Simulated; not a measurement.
**Cs2SnBr6 (Fm-3m): G0W0 under other settings**

Aim: change settings of a G0W0 run on Cs2SnBr6 (Fm-3m) and see what moves.

Method: G0W0 on LDA, plane waves, PAW.

### 1. The structure

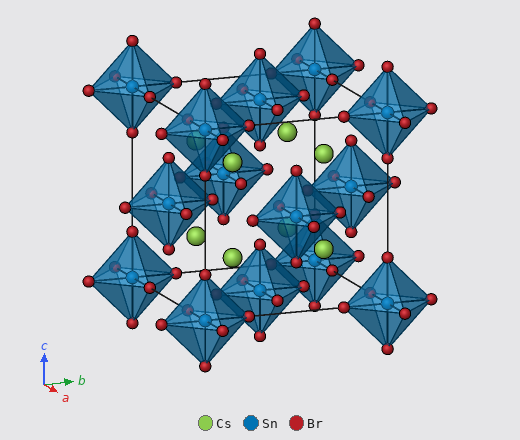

The cell as given, slightly off an axis (caesium green, tin blue, bromine red). This picture shows the conventional cell, with its axes. Some periodic images of atoms are drawn too.

The cell and positions are those that the Materials Project relaxed with its own functionals (PBE, PBE+U or r2SCAN), kept fixed. Spin-orbit coupling is left out unless a step names it. The default PAW set here is soft_2. Its files were made with PBE.

### 2. The base run: 2×2×2 mesh, 459 empty bands, screening to 72 eV

G0W0 replaces the xc potential by the self-energy, built once from these orbitals. Only a window of levels is corrected, while the sums run over the empty bands that the input names.

The input, input.yaml:

```yaml
crystal:
  lattice:
    - [0.0, 5.4931416073, 5.4931416073]
    - [5.4931416073, 0.0, 5.4931416073]
    - [5.4931416073, 5.4931416073, 0.0]
  atoms:
    - { symbol: Cs, position: [0.75, 0.75, 0.75] }
    - { symbol: Cs, position: [0.25, 0.25, 0.25] }
    - { symbol: Sn, position: [0.0, 0.0, 0.0] }
    - { symbol: Br, position: [0.23935161, 0.23935161, 0.76064839] }
    - { symbol: Br, position: [0.76064839, 0.76064839, 0.23935161] }
    - { symbol: Br, position: [0.76064839, 0.23935161, 0.23935161] }
    - { symbol: Br, position: [0.23935161, 0.76064839, 0.23935161] }
    - { symbol: Br, position: [0.23935161, 0.76064839, 0.76064839] }
    - { symbol: Br, position: [0.76064839, 0.23935161, 0.76064839] }
kpoints:
  mp_grid: { grid: [2, 2, 2] }
hamiltonian:
  xc: lda
scf:
  occupations: { method: fixed }
gw:
  n_empty_bands: 459
  ecut_chi: 72
  qp_bands: [v3, c3]
  qp_kpoints: band_edges
  screening: { model: contour_deformation }
```

Run with:

```sh
$ dft run input.yaml --threads 3 --pin off --max-ram 92160MiB --backend cuda --events-out ev --progress --plain --runs-dir out --devices 1 --max-vram 13GiB  # rebuilt from the run's record
```

Numbers of over 12 decimals in the logs are rounded to 6 here.

Log:

```text
GPUs: using 1 of 1 available (devices: 1).
Engine: dft, x86_64-unknown-linux-gnu
Pseudopotentials: kind: paw
Pseudopotential: Cs, paw, valence charge 9, recommended cutoff 420 eV (normal), Cs.paw
Pseudopotential: Sn, paw, valence charge 14, recommended cutoff 420 eV (normal), Sn.paw
Pseudopotential: Br, paw, valence charge 7, recommended cutoff 420 eV (normal), Br.paw
Functional definition: SPW92
  exchange = slater_x
  correlation = pw_c
device memory: the entry about to start is reckoned to put 4.2 GiB on a device that reports 22.2 GiB free (of which the cap on the GPU budget leaves the run 13.0 GiB)
GPU FFT provider: cuFFT
GPU libraries: cuBLAS 13.8.2, cuFFT 12.4.0, cuSOLVER 12.3.4
Crystal: 9 atoms, lattice volume = 331.507 Å³
Basis set: ecut = 420 eV, 6423 PW (Γ)
Bands: 46, of which v1, the nominal top of the filled ones, is band 37 counted from 1 (36 counted from 0)
Symmetry: 48 space group operations
Space group: Fm-3m (ITA 225), of the structure as read, at distance tolerance 6.9e-5 Å
k-points: 3 of 8
Non-local potential: Cs, projectors of the file, l = 0: 3, l = 1: 2, l = 2: 2, l = 3: 2
Non-local potential: Sn, projectors of the file, l = 0: 2, l = 1: 2, l = 2: 2, l = 3: 2
Non-local potential: Br, projectors of the file, l = 0: 2, l = 1: 2, l = 2: 2
PAW form: soft (Blöchl's): semilocal exchange-correlation on the pseudo side does not see the compensation charge
PAW frozen core: Cs, regenerated for the run's functional, and the local potential with it (the file was generated under x = pbe(κ = 0.804, μ = 0.219515), c = pbe(β = 0.066725))
PAW frozen core: Sn, regenerated for the run's functional, and the local potential with it (the file was generated under x = pbe(κ = 0.804, μ = 0.219515), c = pbe(β = 0.066725))
PAW frozen core: Br, regenerated for the run's functional, and the local potential with it (the file was generated under x = pbe(κ = 0.804, μ = 0.219515), c = pbe(β = 0.066725))
PAW one-centre angular grid: Cs, 194 points (default); XC on 64 Gauss nodes
PAW one-centre angular grid: Sn, 590 points (default); XC on 64 Gauss nodes
PAW one-centre angular grid: Br, 110 points (default); XC on 64 Gauss nodes
Initial density: superposition of atomic densities (neutral atoms: chi_scale 0, normalization atom), corrected by the library's trained network
Initial wavefunctions: pseudopotential atomic-orbital guess
GPU buffer pool allocated for 157464 grid points (all kernels)
GPU transforms: local potential and band sums: pruned to the plane-wave sphere, on 50×54×54
Functional: x = slater, c = lda
SCF iter   1: F=—  HF=-33063.391787 eV  |F-HF|=—  |Δ(HF+E_count)|=         —  Δρ=4.29e-3  dr2=3.76e-2  ethr=1.77e-3  ⟨swp⟩=5.0  Hψ=549  notcnv=0  defer=18
[...]
E sigma→0 (E₀):  -33063.386157 eV
Fermi energy:    2.238090 eV
--- Per-component energies (eV) ---
  E_band       = -411.646011
  E_kinetic    = 1275.229446
  E_local      = -3737.960530  (includes V_loc(G=0)·N_el)
  E_nonlocal   = 469.783300
  E_hartree    = 1521.899797
  E_xc         = -2289.065971
  E_vxc        = -977.924389  (∫ρ·V_xc dr)
  E_paw        = -26771.591559  (= ΣΔE_a)
  E_vpaw       = -484.575377  (= ΣTr[D̂ρ^β])
  E_aug_tail   = -0.000004  (compensation charges beyond the density's cutoff)
  E_ewald      = -3533.885714
  E_core_change = 2.205079  (= ΣΔE_core)
  E_smearing   = -0.000000  (= −TS)
  E_closure    = -0.000000  (closes the sum)
  Σ components = -33063.386157   (vs F -33063.386157, Δ=0.00e0)
--- Band table (eV) ---
  k-point 0: bands = [... 33 lower, 1.8257, 2.2381, 2.2381, 2.2381, 3.4677, 6.9133, 7.2662, 7.2662, ... 5 higher]
  k-point 1: bands = [... 33 lower, 1.7892, 1.9814, 1.9979, 1.9979, 4.3378, 6.9247, 8.2047, 8.4611, ... 5 higher]
  k-point 2: bands = [... 33 lower, 1.5659, 1.6048, 1.6048, 2.2168, 4.5825, 8.0541, 8.0541, 8.3738, ... 5 higher]
--- G₀W₀: contour deformation, 6 samples at zero and on the imaginary axis and 2 off it, 8 q-points, 459 empty bands' worth ---
  eigenvalues of the whole cell's RPA ε∞ on this k-mesh (on a slab, of 1 + 4πα/V) = 3.8567, 3.8567, 3.8567; static W/v taken at q = 0 is 0.259290
  gw.qp_kpoints: band_edges: 3 of 3 stored k-points solved, in 1 pass; an edge of the gap read off the rows below is read off those points alone
  `?` marks the rows in doubt; gw_qp.tsv's column doubts and the gw_qp event give each row's grounds
    ik  band        ε_KS         Σx   Σc(E_QP)       V_xc       Z   E_QP_lin       E_QP  E_QP is
     0    35      2.2381   -20.0251     2.7661   -16.4202  0.7519     1.3655     1.3993  root
     0    36      2.2381   -20.0251     2.7661   -16.4202  0.7519     1.3655     1.3993  root
     0    37      2.2381   -20.0251     2.7661   -16.4202  0.7519     1.3655     1.3993  root
     0    38      3.4677   -11.0844    -2.7648   -14.8694  0.7840     4.5387     4.4877  root
     0    39      6.9133    -4.5767    -3.5742    -9.0618  0.8160     7.8615     7.8242  root
     0    40      7.2662    -7.1125    -3.7580   -11.9320  0.8252     8.4321     8.3277  root ?
     1    35      1.9814   -19.6803     2.8186   -15.9940  0.7488     1.0751     1.1138  root
     1    36      1.9979   -19.7646     2.6752   -16.2876  0.7496     1.1653     1.1960  root
     1    37      1.9979   -19.7646     2.6752   -16.2876  0.7496     1.1653     1.1960  root
     1    38      4.3378   -12.4232    -2.9608   -16.5096  0.7781     5.5546     5.4634  root ?
     1    39      6.9247    -7.0889    -3.7198   -11.8213  0.7960     7.9886     7.9373  root
     1    40      8.2047    -4.8535    -3.6961    -9.5124  0.8106     9.2154     9.1675  root
     2    35      1.6048   -19.3088     2.7593   -15.7236  0.7440     0.7431     0.7789  root
     2    36      1.6048   -19.3088     2.7593   -15.7236  0.7440     0.7431     0.7789  root
     2    37      2.2168   -19.9511     2.7563   -16.3565  0.7518     1.3446     1.3785  root
     2    38      4.5825   -12.8579    -3.0242   -17.0322  0.7760     5.8418     5.7325  root ?
     2    39      8.0541    -8.5115    -4.1021   -13.7607  0.7764     9.3181     9.2012  root ?
     2    40      8.0541    -8.5115    -4.1021   -13.7607  0.7764     9.3181     9.2012  root ?
[key lines of the parts left out:]
SCF converged after 7 iterations
Free energy (F): -33063.386157 eV
```

Run time: 8.6 s. Hardware: 1 × NVIDIA H100 80GB HBM3 (shared by 6 runs) with 3 threads of AMD EPYC 7R13 (Zen 3), shared host; peak memory 1.5 GiB.

The column dr2 measures how far the density is from self-consistency, as an energy; F and HF (Harris–Foulkes) agree once it is small.

Numbers from this step:

```
bands summed                                 : 496
RPA ε∞ on this mesh (eigenvalues)            : 3.857, 3.857, 3.857
plane waves in the screening matrix          : 459
q-points in the mesh                         : 8
G0W0 gap on the mesh                         : 3.088 eV
k of the valence top                         : 0, 0, 0
k of the conduction bottom                   : 0, 0, 0
starting gap on the mesh                     : 1.230 eV
Z at the valence top                         : 0.7519
Z at the conduction bottom                   : 0.7840
least direct G0W0 gap on the computed points : 3.088 eV
```

The gap on the mesh goes from 1.23 eV to 3.09 eV, a correction of +1.86 eV. Between the two edge states, bare exchange in place of the xc potential would open the gap by 7.39 eV, and correlation takes back 5.53 eV.

### 3. Variant: no symmetry

Changes to input.yaml since step 2:

```diff
@@ -15,2 +15,3 @@
     - { symbol: Br, position: [0.76064839, 0.23935161, 0.76064839] }
+  symmetry: { detect: false }
 kpoints:
@@ -22,4 +23,4 @@
 gw:
-  n_empty_bands: 459
-  ecut_chi: 72
+  n_empty_bands: 349
+  ecut_chi: 60
   qp_bands: [v3, c3]
```

Log:

```text
GPUs: using 1 of 1 available (devices: 1).
[...]
GPU FFT provider: cuFFT
GPU libraries: cuBLAS 13.8.2, cuFFT 12.4.0, cuSOLVER 12.3.4
Crystal: 9 atoms, lattice volume = 331.507 Å³
Basis set: ecut = 420 eV, 6423 PW (Γ)
Bands: 46, of which v1, the nominal top of the filled ones, is band 37 counted from 1 (36 counted from 0)
Symmetry: 1 space group operations
k-points: 8
[...]
GPU buffer pool allocated for 157464 grid points (all kernels)
[...]
SCF iter   1: F=—  HF=-33063.392596 eV  |F-HF|=—  |Δ(HF+E_count)|=         —  Δρ=4.28e-3  dr2=3.78e-2  ethr=1.77e-3  ⟨swp⟩=5.1  Hψ=1454  notcnv=0  defer=50
[...]
SCF iter   7: F=-33063.386157 eV  HF=-33063.386157 eV  |F-HF|=1.28e-8  |Δ(HF+E_count)|=   1.08e-7  Δρ=2.58e-6  dr2=4.08e-8  ethr=1.35e-10  ⟨swp⟩=19.5  Hψ=2367  notcnv=0
SCF 1 converged in 7 iterations: F = -33063.386157 eV  dr2 = 4.08e-8
[...]
NSCF: frozen V_eff on 8 k-points
[...]
G₀W₀ screening: q 1/8
[... further progress lines ...]
[...]
SCF converged after 7 iterations
Free energy (F): -33063.386157 eV
[...]
Internal energy: -33063.386157 eV  (E = F + TS)
E sigma→0 (E₀):  -33063.386157 eV
Fermi energy:    2.238051 eV
[...]
--- Band table (eV; the first three rows and the last of 8) ---
  k-point 0: bands = [... 33 lower, 1.8257, 2.2380, 2.2380, 2.2381, 3.4677, 6.9133, 7.2662, 7.2662, ... 5 higher]
  k-point 1: bands = [... 33 lower, 1.7892, 1.9814, 1.9978, 1.9978, 4.3378, 6.9247, 8.2046, 8.4611, ... 5 higher]
  k-point 2: bands = [... 33 lower, 1.7892, 1.9814, 1.9978, 1.9978, 4.3378, 6.9247, 8.2046, 8.4611, ... 5 higher]
  k-point 7: bands = [... 33 lower, 1.7892, 1.9814, 1.9978, 1.9978, 4.3378, 6.9247, 8.2046, 8.4611, ... 5 higher]
[...]
0    35      2.2380   -20.0251     2.8561   -16.4202  0.7533     1.4644     1.4893  root
     0    36      2.2380   -20.0251     2.8561   -16.4202  0.7533     1.4644     1.4893  root
     0    37      2.2380   -20.0251     2.8561   -16.4202  0.7533     1.4644     1.4893  root
     0    38      3.4677   -11.0844    -2.6920   -14.8694  0.7858     4.6331     4.5606  root ?
     0    39      6.9133    -4.5767    -3.5574    -9.0618  0.8159     7.8805     7.8410  root
     0    40      7.2662    -7.1125    -3.7082   -11.9320  0.8249     8.5030     8.3775  root ?
     1    35      1.9814   -19.6803     2.9036   -15.9940  0.7500     1.1697     1.1987  root
     1    36      1.9978   -19.7647     2.7622   -16.2876  0.7511     1.2603     1.2830  root
     1    37      1.9978   -19.7647     2.7622   -16.2876  0.7511     1.2603     1.2830  root
     1    38      4.3378   -12.4232    -2.7728   -16.5096  0.7801     5.6679     5.6514  root
     1    39      6.9247    -7.0889    -3.6647   -11.8213  0.7967     8.0593     7.9924  root ?
[...]
2    39      6.9247    -7.0889    -3.6647   -11.8213  0.7967     8.0593     7.9924  root ?
[...]
4    39      6.9247    -7.0889    -3.6647   -11.8213  0.7967     8.0593     7.9924  root ?
[...]
7    36      1.9978   -19.7647     2.7622   -16.2876  0.7511     1.2603     1.2830  root
     7    37      1.9978   -19.7647     2.7622   -16.2876  0.7511     1.2603     1.2830  root
     7    38      4.3378   -12.4232    -2.7728   -16.5096  0.7801     5.6679     5.6514  root
     7    39      6.9247    -7.0889    -3.6647   -11.8213  0.7967     8.0593     7.9924  root ?
     7    40      8.2046    -4.8535    -3.6697    -9.5125  0.8106     9.2466     9.1939  root
```

It took 15 s on 1 × NVIDIA H100 80GB HBM3 (shared by 6 runs) with 3 threads; peak memory 1.6 GiB; 17 s of CPU time.

The G0W0 gap on the mesh is 3.071 eV.

Against the base:

```csv
setting,base,variant
empty bands,459,349
screening cutoff (eV),72,60
symmetry detection,-,false
```

| quantity | variant | base |
| --- | --- | --- |
| starting gap on the mesh | 1.230 | 1.230 |
| G0W0 gap on the mesh | 3.071 | 3.088 |
| least direct G0W0 gap on the computed points | 3.071 | 3.088 |
| Z at the valence top | 0.753 | 0.752 |
| Z at the conduction bottom | 0.786 | 0.784 |

### 4. What came out

```yaml
base: 3.09 eV, 8.6 s
no_symmetry: 3.07 eV, 15 s
```

**Reading.** No symmetry: the gap moves by −0.02 eV. The variant differs from the base in empty bands, screening cutoff and symmetry detection together, so the change can't be laid to one of them. Symmetry itself changes the cost, not the physics. All runs here use a coarse mesh and modest cutoffs; they test settings and are not final values. The 2×2×2 mesh is coarse for this cell (its supercell is 16 Å along the shortest edge). The RPA ε∞ on it, from the LDA start, is 3.86; such meshes misread the long-range screening, most where the gap is narrow. The many-body steps are scalar-relativistic: spin-orbit coupling is not in them.

[Paths, hosts, dates, memory and timing lines, banners, echoed tables and standing remarks are left out of the program output.]

[Logs are printed without paths, hosts, clocks, repeated set-up lines and the standing remarks that a program may print on its own settings, such as how far it seeks lower states.]

[Runs of the session that timed out or met a known fault of the program may be left out.]

[Cells called generated may have been cut or substituted from an entry of the Crystallography Open Database or the Materials Project.]

[Hosts, paths, dates, database ids (printed as entryN), source tags and the programs' standing remarks are cut or masked in the printed files.]
